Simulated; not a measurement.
**CH₆BNZn: one molecule under many settings**

Aim: run CH₆BNZn under a spread of inputs, and see what each costs and gives.

Program: an electronic-structure code, Gaussian basis. Level of theory: the settings change from run to run. These are calculated values, not measurements.

**1. The geometry**

The structure was relaxed beforehand with PBE0-D4 in a triple-zeta def2 set.

SMILES `B[CH2][Zn][NH2]`, 10 atoms, charge 0, spin multiplicity 1.

Atoms are counted from 1 here; the program's logs count them from 0.

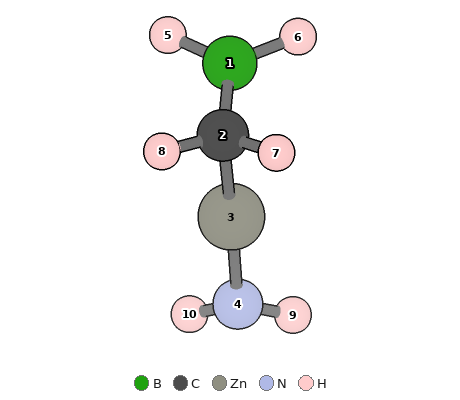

The structure; boron green, carbon dark grey, zinc grey, nitrogen light blue, hydrogen pink; atoms are numbered from 1 in the order of the file.

**2. CCSD/def2-mTZVP**

Set apart from the defaults: atoms shaken by 0.15 Å, a grid of angular degree 47.

Contents of in.yaml:

```yaml
crystal:
  periodic: [false, false, false]
  atoms:
    - {symbol: B, position_ang: [-1.569147, -0.221932, -0.889780]}
    - {symbol: C, position_ang: [-0.490139, -1.100166, -0.620903]}
    - {symbol: Zn, position_ang: [0.428915, -0.068857, 0.256810]}
    - {symbol: N, position_ang: [1.867964, 1.084707, 1.095600]}
    - {symbol: H, position_ang: [-1.437281, 0.343417, -1.749288]}
    - {symbol: H, position_ang: [-2.204986, -0.004140, 0.205669]}
    - {symbol: H, position_ang: [-0.646313, -2.048878, 0.435409]}
    - {symbol: H, position_ang: [0.068601, -1.595830, -1.207624]}
    - {symbol: H, position_ang: [1.812482, 1.726561, 1.889349]}
    - {symbol: H, position_ang: [2.380587, 2.127490, 0.574002]}
basis:
  gaussian: {orbitals: def2-mTZVP, final_grid: {core_spheres: 20, valence_spheres: 16, degree: 47}}
hamiltonian: {xc: {name: HF}}
correlation: {method: ccsd}
```

Command:

```bash
$ dft run in.yaml --threads 4 --pin off --events-out ev --progress --plain --max-ram 10444MiB
```

Standard output, shortened:

```text
Functional definition: HF
  name "HF"
  cite "Fock, Z. Phys. 61, 126 (1930) doi:10.1007/BF01340294"
  parent pbe
[...]
1086 factors; integrals over basis functions are off by at most 1.1e-3 eV
[...]
mean field -51649.87536960 eV, -1898.0979102897 hartree, gradient 3.0e-6 eV, S^2 0.000000; 0 other end points of the search recorded, 0 dependent functions left out
8 core orbitals not correlated: weight in the atoms' cores, before any rotation towards them, 1.000 or more for the frozen orbitals, at most 0.000 for the correlated occupied ones
reference -51649.87536960 eV, -1898.0979102897 hartree; 19, 19 occupied and 81, 81 virtual orbitals, 1086 factors
second order -25.00764613 eV of doubles, -0.00000000 eV of singles
cycle   1  -22.36956189 eV  change     2.6e0 eV  update   1.6e-1
[...]
cycle  13  -23.90311520 eV  change   -2.6e-5 eV  update   6.8e-6
Total energy: -51673.77848480 eV, -1898.9763335713 hartree
```

Wall time 5.5 s (4 threads of Arm Neoverse V1, shared host); peak memory 0.59 GiB.

T1 0.016.

**3. PBEsol/cc-pVTZ-DK**

Options: D4 dispersion.

Contents of in.yaml:

```yaml
crystal:
  periodic: [false, false, false]
  atoms:
    - {symbol: B, position_ang: [-1.519503, -0.281552, -0.846485]}
    - {symbol: C, position_ang: [-0.478834, -1.298609, -0.485199]}
    - {symbol: Zn, position_ang: [0.615246, 0.135931, 0.346490]}
    - {symbol: N, position_ang: [1.805368, 1.232816, 1.168838]}
    - {symbol: H, position_ang: [-1.444889, 0.335423, -1.875880]}
    - {symbol: H, position_ang: [-2.390130, 0.009142, -0.069667]}
    - {symbol: H, position_ang: [-0.643721, -1.993126, 0.341160]}
    - {symbol: H, position_ang: [0.188002, -1.706583, -1.247619]}
    - {symbol: H, position_ang: [1.555569, 1.656958, 2.050096]}
    - {symbol: H, position_ang: [2.312912, 1.909600, 0.618265]}
basis:
  gaussian: {orbitals: cc-pVTZ-DK}
hamiltonian: {xc: {name: PBEsol}, dispersion: d4}
output: {forces: true}
```

Same command.

Standard output, shortened:

```text
Functional definition: PBEsol
  name "PBEsol"
  cite "Perdew et al., Phys. Rev. Lett. 100, 136406 (2008) doi:10.1103/PhysRevLett.100.136406"
  cite "Perdew, Burke & Ernzerhof, Phys. Rev. Lett. 77, 3865 (1996) doi:10.1103/PhysRevLett.77.3865"
  parent pbesol
[...]
1436 factors; their error is unknown
[...]
mean field -52108.66110150 eV, -1914.9579749609 hartree, gradient 3.4e-5 eV, S^2 0.000000; 0 other end points of the search recorded, 0 dependent functions left out
[...]
reference -52108.66115142 eV, -1914.9579767957 hartree; 27, 27 occupied and 215, 215 virtual orbitals, 1436 factors
Total energy: -52108.71457486 eV, -1914.9599400709 hartree
Relativity: scalar
Atom 0 at    -1.519503    -0.281552    -0.846485 Å, force     0.131255     0.125916     0.092515 eV/Å
Atom 1 at    -0.478834    -1.298609    -0.485199 Å, force     0.215098     0.367149     0.179085 eV/Å
Atom 2 at     0.615246     0.135931     0.346490 Å, force    -0.039173     0.083120    -0.005865 eV/Å
Atom 3 at     1.805368     1.232816     1.168838 Å, force    -0.377664    -0.793635    -0.336270 eV/Å
Atom 4 at    -1.444889     0.335423    -1.875880 Å, force     0.011030     0.089265    -0.184206 eV/Å
Atom 5 at    -2.390130     0.009142    -0.069667 Å, force    -0.154151     0.033165     0.130817 eV/Å
Atom 6 at    -0.643721    -1.993126     0.341160 Å, force    -0.030292    -0.204697     0.250471 eV/Å
Atom 7 at     0.188002    -1.706583    -1.247619 Å, force     0.213396    -0.120626    -0.213930 eV/Å
Atom 8 at     1.555569     1.656958     2.050096 Å, force    -0.172749     0.146672     0.399555 eV/Å
Atom 9 at     2.312912     1.909600     0.618265 Å, force     0.203249     0.273670    -0.312172 eV/Å
Dipole moment:     0.275326     0.066538     0.155126 e Å
```

Wall time 2.8 s (4 threads of Arm Neoverse V1, shared host); peak memory 0.34 GiB.

Largest force 0.941 eV/Å, dipole 1.55 D.

**4. r2SCAN0/6-31G**

This run has a grid of angular degree 11.

in.yaml: that of step 3 with these lines changed.

```diff
@@ -14,4 +14,4 @@
 basis:
-  gaussian: {orbitals: cc-pVTZ-DK}
-hamiltonian: {xc: {name: PBEsol}, dispersion: d4}
+  gaussian: {orbitals: 6-31G, final_grid: {core_spheres: 5, valence_spheres: 4, degree: 11}}
+hamiltonian: {xc: {name: r2SCAN0}}
 output: {forces: true}
```

The command is unchanged.

Standard output, shortened:

```text
Functional definition: r2SCAN0
  name "r2SCAN0"
  cite "Bursch, Neugebauer, Ehlert & Grimme, J. Chem. Phys. 156, 134105 (2022) doi:10.1063/5.0086040"
  cite "Furness, Kaplan, Ning, Perdew & Sun, J. Phys. Chem. Lett. 11, 8208 (2020) doi:10.1021/acs.jpclett.0c02405"
  cite "Furness, Kaplan, Ning, Perdew & Sun, J. Phys. Chem. Lett. 11, 9248 (2020) doi:10.1021/acs.jpclett.0c03077"
  parent r2scan
[...]
867 factors; integrals over basis functions are off by at most 2.8e-4 eV
[...]
mean field -51707.36472371 eV, -1900.2106050855 hartree, gradient 6.1e-6 eV, S^2 0.000000; 0 other end points of the search recorded, 0 dependent functions left out
[...]
reference -51707.36473535 eV, -1900.2106055135 hartree; 27, 27 occupied and 41, 41 virtual orbitals, 867 factors
Total energy: -51707.36473535 eV, -1900.2106055135 hartree
Atom 0 at    -1.519503    -0.281552    -0.846485 Å, force    -0.240430     0.053785    -0.114988 eV/Å
Atom 1 at    -0.478834    -1.298609    -0.485199 Å, force     0.630857     0.253248     0.377794 eV/Å
Atom 2 at     0.615246     0.135931     0.346490 Å, force     0.197133    -0.059180     0.092815 eV/Å
Atom 3 at     1.805368     1.232816     1.168838 Å, force    -0.743905     0.225467    -0.351369 eV/Å
Atom 4 at    -1.444889     0.335423    -1.875880 Å, force    -0.003199    -0.033472     0.078096 eV/Å
Atom 5 at    -2.390130     0.009142    -0.069667 Å, force     0.065443    -0.008917    -0.053775 eV/Å
Atom 6 at    -0.643721    -1.993126     0.341160 Å, force    -0.159333    -0.054723    -0.076517 eV/Å
Atom 7 at     0.188002    -1.706583    -1.247619 Å, force    -0.145261    -0.050710    -0.103640 eV/Å
Atom 8 at     1.555569     1.656958     2.050096 Å, force     0.153863    -0.178857     0.160150 eV/Å
Atom 9 at     2.312912     1.909600     0.618265 Å, force     0.244833    -0.146641    -0.008566 eV/Å
Dipole moment:     0.240753     0.139994     0.149762 e Å
```

Wall time 1.1 s (4 threads of Arm Neoverse V1, shared host).

Largest force 0.853 eV/Å, dipole 1.52 D.

**5. rPW86-PBE/def2-TZVP**

in.yaml: that of step 4 with these lines changed.

```diff
@@ -14,4 +14,4 @@
 basis:
-  gaussian: {orbitals: 6-31G, final_grid: {core_spheres: 5, valence_spheres: 4, degree: 11}}
-hamiltonian: {xc: {name: r2SCAN0}}
+  gaussian: {orbitals: def2-TZVP}
+hamiltonian: {xc: {name: rPW86-PBE}}
 output: {forces: true}
```

Same command.

Standard output, shortened:

```text
Functional definition: rPW86-PBE
  name "rPW86-PBE"
  cite "Murray, Lee & Langreth, J. Chem. Theory Comput. 5, 2754 (2009) doi:10.1021/ct900365q"
  cite "Perdew, Burke & Ernzerhof, Phys. Rev. Lett. 77, 3865 (1996) doi:10.1103/PhysRevLett.77.3865"
  parent pbe
[...]
1228 factors; their error is unknown
[...]
mean field -51751.42229708 eV, -1901.8296910439 hartree, gradient 1.8e-5 eV, S^2 0.000000; 0 other end points of the search recorded, 0 dependent functions left out
[...]
reference -51751.42242293 eV, -1901.8296956686 hartree; 27, 27 occupied and 150, 150 virtual orbitals, 1228 factors
Total energy: -51751.42242293 eV, -1901.8296956686 hartree
Atom 0 at    -1.519503    -0.281552    -0.846485 Å, force    -0.178923     0.209274    -0.054736 eV/Å
Atom 1 at    -0.478834    -1.298609    -0.485199 Å, force     0.026417    -0.184648    -0.019378 eV/Å
Atom 2 at     0.615246     0.135931     0.346490 Å, force    -0.125478    -0.046955    -0.075109 eV/Å
Atom 3 at     1.805368     1.232816     1.168838 Å, force     0.207754    -0.059446     0.102489 eV/Å
Atom 4 at    -1.444889     0.335423    -1.875880 Å, force    -0.022774    -0.008125    -0.011054 eV/Å
Atom 5 at    -2.390130     0.009142    -0.069667 Å, force    -0.021022    -0.006526    -0.015090 eV/Å
Atom 6 at    -0.643721    -1.993126     0.341160 Å, force    -0.010187    -0.104248     0.072365 eV/Å
Atom 7 at     0.188002    -1.706583    -1.247619 Å, force     0.067852    -0.077278    -0.075520 eV/Å
Atom 8 at     1.555569     1.656958     2.050096 Å, force    -0.090032     0.098785     0.261966 eV/Å
Atom 9 at     2.312912     1.909600     0.618265 Å, force     0.146394     0.179166    -0.185934 eV/Å
Dipole moment:     0.247840     0.047541     0.137276 e Å
```

Wall time 4.1 s (4 threads of Arm Neoverse V1, shared host); peak memory 0.27 GiB.

Largest force 0.297 eV/Å, dipole 1.38 D.

**6. B3LYP5/def2-SVPD**

Options: unrestricted orbitals.

in.yaml: that of step 5 with these lines changed.

```diff
@@ -14,4 +14,5 @@
 basis:
-  gaussian: {orbitals: def2-TZVP}
-hamiltonian: {xc: {name: rPW86-PBE}}
+  gaussian: {orbitals: def2-SVPD}
+magnetization: {spin_polarized: true, initial_magnetization: 0}
+hamiltonian: {xc: {name: B3LYP5}}
 output: {forces: true}
```

Same command.

Standard output, shortened:

```text
Functional definition: B3LYP5
  name "B3LYP5"
  cite "Stephens, Devlin, Chabalowski & Frisch, J. Phys. Chem. 98, 11623 (1994) doi:10.1021/j100096a001"
  cite "Becke, Phys. Rev. A 38, 3098 (1988) doi:10.1103/PhysRevA.38.3098"
  cite "Lee, Yang & Parr, Phys. Rev. B 37, 785 (1988) doi:10.1103/PhysRevB.37.785"
  cite "Vosko, Wilk & Nusair, Can. J. Phys. 58, 1200 (1980) doi:10.1139/p80-159"
[...]
1384 factors; integrals over basis functions are off by at most 1.1e-3 eV
[...]
mean field -51707.98869289 eV, -1900.2335355302 hartree, gradient 6.4e-5 eV, S^2 0.000000; 0 other end points of the search recorded, 0 dependent functions left out
[...]
reference -51707.98897562 eV, -1900.2335459204 hartree; 27, 27 occupied and 115, 115 virtual orbitals, 1384 factors
Total energy: -51707.98897562 eV, -1900.2335459204 hartree
Atom 0 at    -1.519503    -0.281552    -0.846485 Å, force    -0.105356     0.010889    -0.051847 eV/Å
Atom 1 at    -0.478834    -1.298609    -0.485199 Å, force    -0.044415    -0.014711    -0.026095 eV/Å
Atom 2 at     0.615246     0.135931     0.346490 Å, force    -0.101700    -0.184460    -0.086942 eV/Å
Atom 3 at     1.805368     1.232816     1.168838 Å, force     0.045886     0.045047     0.035505 eV/Å
Atom 4 at    -1.444889     0.335423    -1.875880 Å, force     0.000479     0.088972    -0.153651 eV/Å
Atom 5 at    -2.390130     0.009142    -0.069667 Å, force    -0.135826     0.042883     0.105990 eV/Å
Atom 6 at    -0.643721    -1.993126     0.341160 Å, force    -0.053752    -0.182290     0.192888 eV/Å
Atom 7 at     0.188002    -1.706583    -1.247619 Å, force     0.150351    -0.111957    -0.195973 eV/Å
Atom 8 at     1.555569     1.656958     2.050096 Å, force     0.006499     0.113522     0.309010 eV/Å
Atom 9 at     2.312912     1.909600     0.618265 Å, force     0.237832     0.192104    -0.128885 eV/Å
Dipole moment:     0.217077     0.025761     0.117194 e Å
```

Run time: 3.5 s. Hardware: 4 threads of Arm Neoverse V1, shared host; peak memory 0.5 GiB.

Largest force 0.332 eV/Å, dipole 1.19 D, ⟨S²⟩ 0.000.

[end of part 1 of 2]
